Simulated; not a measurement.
# Run report: C2H2ClFGaN, molecular dynamics (part 1 of 2)

C2H2ClFGaN, computed with RKS revPBE/def2-SVP.

The geometry comes from this level: PBE0-D4/def2-TZVP. Figures and captions count atoms from 1; the log counts them from 0 in places.

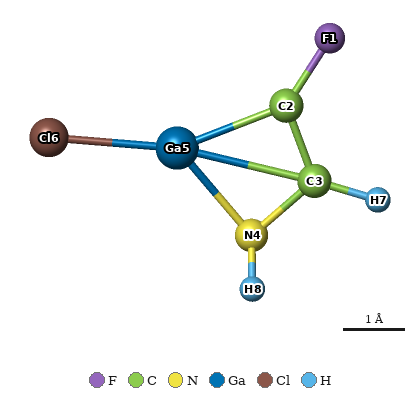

*The starting structure (ball-and-stick view, seen on its broad side; atoms are numbered from 1 in the order of the input). Sticks mark near contacts.*

Results in brief

| quantity | value |
| --- | --- |
| outcome | finished |
| mean temperature over the second half | 249 K |
| trajectory | 20 steps, 20 fs |
| ensemble | nve |
| temperature in the input | 500 K |
| time step | 1 fs |
| potential energy (last step) | −71190.2560 eV |
| SCF solution under orbital rotations (last step) | stable |
| largest force (length of the vector) (last step) | 2.208 eV/Å |
| dipole moment (last step) | 2.06 D |
| hardware | 4 threads of Arm Neoverse V1, 23 GiB of memory available, shared host |
| wall time | 29 s (CPU time 1.8 min) |
| peak memory | 0.52 GiB |

So short a trajectory is not equilibrated.

Input
```yaml
crystal:
  periodic: [false, false, false]
  atoms:
    - {symbol: F, position_ang: [2.293070, 0.927144, 0.221653]}
    - {symbol: C, position_ang: [1.042643, 0.487793, 0.126058]}
    - {symbol: C, position_ang: [0.623561, -0.792681, 0.150351]}
    - {symbol: N, position_ang: [-0.730787, -0.927612, -0.248098]}
    - {symbol: Ga, position_ang: [-0.776888, 0.989767, -0.339648]}
    - {symbol: Cl, position_ang: [-2.295981, 2.409558, -0.723336]}
    - {symbol: H, position_ang: [1.231956, -1.666642, 0.375874]}
    - {symbol: H, position_ang: [-1.295375, -1.484528, 0.381446]}
basis:
  gaussian: {orbitals: def2-SVP}
hamiltonian: {xc: {name: revPBE}}
md: {timestep: 1 fs, n_steps: 20, ensemble: nve, temperature: 500, initial_velocities: maxwell_boltzmann, seed: 42}
```

Command:
```bash
dft run in.yaml --threads 4 --pin off --events-out ev --progress --plain --max-ram 10444MiB
```

Output
```
Functional definition: revPBE
  name "revPBE"
  cite "Zhang & Yang, Phys. Rev. Lett. 80, 890 (1998) doi:10.1103/PhysRevLett.80.890"
  cite "Perdew, Burke & Ernzerhof, Phys. Rev. Lett. 77, 3865 (1996) doi:10.1103/PhysRevLett.77.3865"
  parameter kappa = 1.245
  parameter beta = 0.06672455060314922
  exchange = pbe_x(kappa = kappa, mu = beta*pi^2/3)
  correlation = pbe_c(beta = beta)
1302 factors; their error is unknown
mean field evaluation 1: about -71178.9167 eV, gradient 7.2e1 eV
mean field evaluation 2: about -71086.2137 eV, gradient 1.7e2 eV
mean field evaluation 4: about -71188.4607 eV, gradient 3.0e1 eV
mean field evaluation 8: about -71190.5599 eV, gradient 3.7e-1 eV
mean field evaluation 16: about -71190.4782 eV, gradient 9.9e-4 eV
mean field -71190.47822401 eV, -2616.2018200931 hartree, gradient 2.2e-5 eV, S^2 0.000000; 0 other end points of the search recorded, 0 dependent functions left out
the calculation of the forces begins
reference -71190.47826832 eV, -2616.2018217213 hartree; 39, 39 occupied and 77, 77 virtual orbitals, 1302 factors
md step     0: t =     0.00 fs  T =   500.0 K  F+E_penalty+E_count = -71190.47822401 eV  E_kin = 0.387780 eV  conserved = -71190.09044401 eV  (31 SCF iters)
these checks for a lower state are left out or cut short: starts, cluster_reference, orbital_swaps, neighbouring_geometries, increment
1302 factors; their error is unknown
mean field -71190.48564873 eV, -2616.2020929466 hartree, gradient 2.6e-5 eV, S^2 0.000000; 0 other end points of the search recorded, 0 dependent functions left out
[... from here on the field's lines of each further geometry are left out, up to the last ...]
md step     1: t =     1.00 fs  T =   509.2 K  F+E_penalty+E_count = -71190.48564873 eV  E_kin = 0.394950 eV  conserved = -71190.09069835 eV  (31 SCF iters)
md step     2: t =     2.00 fs  T =   486.3 K  F+E_penalty+E_count = -71190.46712270 eV  E_kin = 0.377169 eV  conserved = -71190.08995377 eV  (31 SCF iters)
md step     3: t =     3.00 fs  T =   444.5 K  F+E_penalty+E_count = -71190.43361823 eV  E_kin = 0.344757 eV  conserved = -71190.08886143 eV  (32 SCF iters)
md step     4: t =     4.00 fs  T =   404.6 K  F+E_penalty+E_count = -71190.40195807 eV  E_kin = 0.313828 eV  conserved = -71190.08813031 eV  (33 SCF iters)
md step     5: t =     5.00 fs  T =   379.9 K  F+E_penalty+E_count = -71190.38307388 eV  E_kin = 0.294641 eV  conserved = -71190.08843326 eV  (33 SCF iters)
md step     6: t =     6.00 fs  T =   364.4 K  F+E_penalty+E_count = -71190.37217940 eV  E_kin = 0.282606 eV  conserved = -71190.08957344 eV  (33 SCF iters)
md step     7: t =     7.00 fs  T =   339.0 K  F+E_penalty+E_count = -71190.35295498 eV  E_kin = 0.262909 eV  conserved = -71190.09004602 eV  (35 SCF iters)
md step     8: t =     8.00 fs  T =   298.7 K  F+E_penalty+E_count = -71190.32022901 eV  E_kin = 0.231627 eV  conserved = -71190.08860177 eV  (35 SCF iters)
md step     9: t =     9.00 fs  T =   268.9 K  F+E_penalty+E_count = -71190.29562047 eV  E_kin = 0.208523 eV  conserved = -71190.08709748 eV  (35 SCF iters)
md step    10: t =    10.00 fs  T =   273.0 K  F+E_penalty+E_count = -71190.29992596 eV  E_kin = 0.211714 eV  conserved = -71190.08821158 eV  (34 SCF iters)
md step    11: t =    11.00 fs  T =   292.5 K  F+E_penalty+E_count = -71190.31721903 eV  E_kin = 0.226866 eV  conserved = -71190.09035311 eV  (34 SCF iters)
md step    12: t =    12.00 fs  T =   290.7 K  F+E_penalty+E_count = -71190.31609414 eV  E_kin = 0.225482 eV  conserved = -71190.09061221 eV  (34 SCF iters)
md step    13: t =    13.00 fs  T =   260.7 K  F+E_penalty+E_count = -71190.29129839 eV  E_kin = 0.202224 eV  conserved = -71190.08907397 eV  (34 SCF iters)
md step    14: t =    14.00 fs  T =   228.7 K  F+E_penalty+E_count = -71190.26496521 eV  E_kin = 0.177348 eV  conserved = -71190.08761695 eV  (33 SCF iters)
md step    15: t =    15.00 fs  T =   221.1 K  F+E_penalty+E_count = -71190.25906072 eV  E_kin = 0.171453 eV  conserved = -71190.08760795 eV  (33 SCF iters)
md step    16: t =    16.00 fs  T =   238.0 K  F+E_penalty+E_count = -71190.27365972 eV  E_kin = 0.184603 eV  conserved = -71190.08905654 eV  (33 SCF iters)
md step    17: t =    17.00 fs  T =   253.3 K  F+E_penalty+E_count = -71190.28697785 eV  E_kin = 0.196481 eV  conserved = -71190.09049723 eV  (34 SCF iters)
md step    18: t =    18.00 fs  T =   243.3 K  F+E_penalty+E_count = -71190.27857206 eV  E_kin = 0.188658 eV  conserved = -71190.08991432 eV  (33 SCF iters)
md step    19: t =    19.00 fs  T =   219.5 K  F+E_penalty+E_count = -71190.25793768 eV  E_kin = 0.170226 eV  conserved = -71190.08771186 eV  (33 SCF iters)
the calculation of the forces begins
reference -71190.25597301 eV, -2616.1936525196 hartree; 39, 39 occupied and 77, 77 virtual orbitals, 1302 factors
1302 factors; their error is unknown
mean field evaluation 192: about -71189.7223 eV, gradient 1.5e1 eV
mean field -71190.25592843 eV, -2616.1936508812 hartree, gradient 1.9e-5 eV, S^2 0.000000; 1 other end points of the search recorded, 0 dependent functions left out
the calculation of the forces begins
reference -71190.25597301 eV, -2616.1936525196 hartree; 39, 39 occupied and 77, 77 virtual orbitals, 1302 factors
md step    20: t =    20.00 fs  T =   217.3 K  F+E_penalty+E_count = -71190.25592843 eV  E_kin = 0.168504 eV  conserved = -71190.08742487 eV  (32 SCF iters)
```

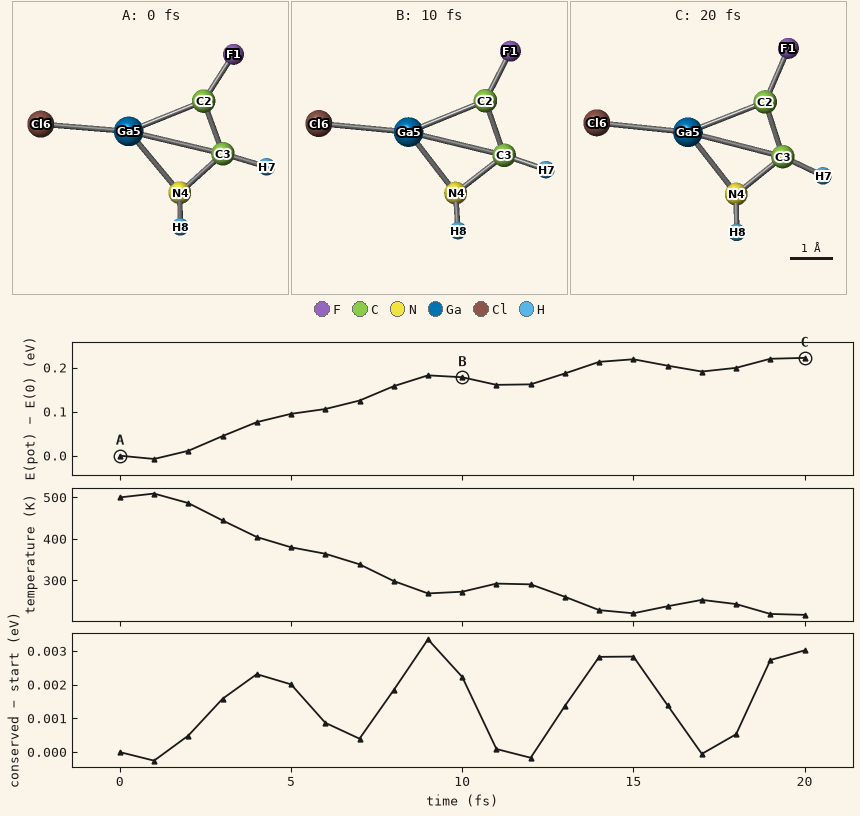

*Frames of the molecular dynamics (ball-and-stick, seen on its broad side) above the curves, on which the letters mark them.*

The trajectory kept here has 21 frames over 20 fs. The temperature starts at 500 K, ranges from 217 to 509 K and averages 249 K over the second half. The potential energy ends 0.222 eV above its first value. The conserved quantity stays within 0.0036 eV. After an unweighted best fit of the last frame on the first, the root-mean-square displacement is 0.12 Å, and F1 has moved furthest (0.23 Å).

```
Total energy: -71190.25597301 eV, -2616.1936525196 hartree
Atom 0 at     2.323770     1.070665     0.208981 Å, force    -1.443068    -1.665547    -0.138273 eV/Å
Atom 1 at     1.091985     0.410480     0.144377 Å, force     0.553246     1.028130     0.077669 eV/Å
Atom 2 at     0.611000    -0.888183     0.117749 Å, force    -0.748444     1.318296    -0.160577 eV/Å
Atom 3 at    -0.790700    -0.927651    -0.231139 Å, force     0.852216     0.173616    -0.597614 eV/Å
Atom 4 at    -0.770757     0.956675    -0.320279 Å, force    -0.330554     1.019186    -0.040387 eV/Å
Atom 5 at    -2.305548     2.464172    -0.748903 Å, force     0.285219    -0.300586     0.076879 eV/Å
Atom 6 at     1.067476    -1.840013     0.267153 Å, force     1.046428    -1.083221     0.292559 eV/Å
Atom 7 at    -1.402843    -1.588165     0.222975 Å, force    -0.215043    -0.489873     0.489742 eV/Å
Dipole moment:    -0.144801    -0.378854     0.138223 e Å
```

Trajectory as extended XYZ (Å, eV, eV/Å), 21 frames, from step=0 to step=20
```
8
Properties=species:S:1:pos:R:3:forces:R:3 step=0 time_fs=0.0 energy=-71190.47822 temperature=500.0
F     2.2931    0.9271    0.2217    0.6577   0.3248  -0.0158
C     1.0426    0.4878    0.1261    0.5147   0.9110   0.1830
C     0.6236   -0.7927    0.1504   -0.4842  -0.7128  -0.0079
N    -0.7308   -0.9276   -0.2481   -0.1133  -0.3067  -0.5240
Ga   -0.7769    0.9898   -0.3396    0.0464   0.1922  -0.0343
Cl   -2.2960    2.4096   -0.7233   -0.5650   0.5156  -0.1406
H     1.2320   -1.6666    0.3759    0.3685  -0.5093   0.1394
H    -1.2954   -1.4845    0.3814   -0.4249  -0.4148   0.4002
8
Properties=species:S:1:pos:R:3:forces:R:3 step=1 time_fs=1.0 energy=-71190.48565 temperature=509.2
F     2.2909    0.9346    0.2208    0.9073   0.3497   0.0139
C     1.0515    0.4845    0.1284    0.0223   0.6614   0.0847
C     0.6253   -0.7986    0.1444   -0.0788  -1.0702   0.2762
N    -0.7392   -0.9196   -0.2470    0.1755  -0.4530  -0.4947
Ga   -0.7767    0.9870   -0.3386    0.0939   0.3170  -0.0252
Cl   -2.2958    2.4118   -0.7245   -0.5261   0.4734  -0.1282
H     1.2473   -1.6855    0.4050   -0.1664   0.1225  -0.1351
H    -1.3013   -1.4945    0.3673   -0.4276  -0.4008   0.4084
8
Properties=species:S:1:pos:R:3:forces:R:3 step=2 time_fs=2.0 energy=-71190.46712 temperature=486.3
F     2.2891    0.9422    0.2200    1.1485   0.3776   0.0393
C     1.0604    0.4818    0.1308   -0.4804   0.3449  -0.0053
C     0.6270   -0.8053    0.1386    0.2595  -1.2196   0.5435
N    -0.7474   -0.9118   -0.2463    0.2666  -0.7992  -0.2760
Ga   -0.7764    0.9843   -0.3376    0.1338   0.4494  -0.0157
Cl   -2.2958    2.4141   -0.7257   -0.4855   0.4304  -0.1158
H     1.2611   -1.7032    0.4327   -0.5958   0.6087  -0.3931
H    -1.3114   -1.5084    0.3571   -0.2468  -0.1922   0.2229
8
Properties=species:S:1:pos:R:3:forces:R:3 step=3 time_fs=3.0 energy=-71190.43362 temperature=444.5
F     2.2880    0.9500    0.2192    1.3566   0.3991   0.0592
C     1.0690    0.4793    0.1332   -0.9558  -0.0040  -0.0861
C     0.6290   -0.8130    0.1333    0.4485  -1.0919   0.7410
N    -0.7555   -0.9046   -0.2457    0.2598  -1.2413   0.0183
Ga   -0.7762    0.9816   -0.3366    0.1631   0.5830  -0.0070
Cl   -2.2959    2.4165   -0.7269   -0.4430   0.3869  -0.1033
H     1.2691   -1.7150    0.4568   -0.8456   0.8517  -0.5820
H    -1.3238   -1.5241    0.3490    0.0164   0.1165  -0.0400
8
Properties=species:S:1:pos:R:3:forces:R:3 step=4 time_fs=4.0 energy=-71190.40196 temperature=404.6
F     2.2875    0.9580    0.2185    1.5046   0.4033   0.0736
C     1.0767    0.4768    0.1355   -1.3623  -0.3432  -0.1586
C     0.6313   -0.8216    0.1286    0.4592  -0.7066   0.8400
N    -0.7634   -0.8983   -0.2452    0.2777  -1.6346   0.2637
Ga   -0.7759    0.9790   -0.3357    0.1801   0.7089  -0.0006
Cl   -2.2962    2.4191   -0.7281   -0.3985   0.3431  -0.0909
H     1.2691   -1.7187    0.4752   -0.9010   0.8373  -0.6740
H    -1.3360   -1.5387    0.3406    0.2404   0.3918  -0.2531
```
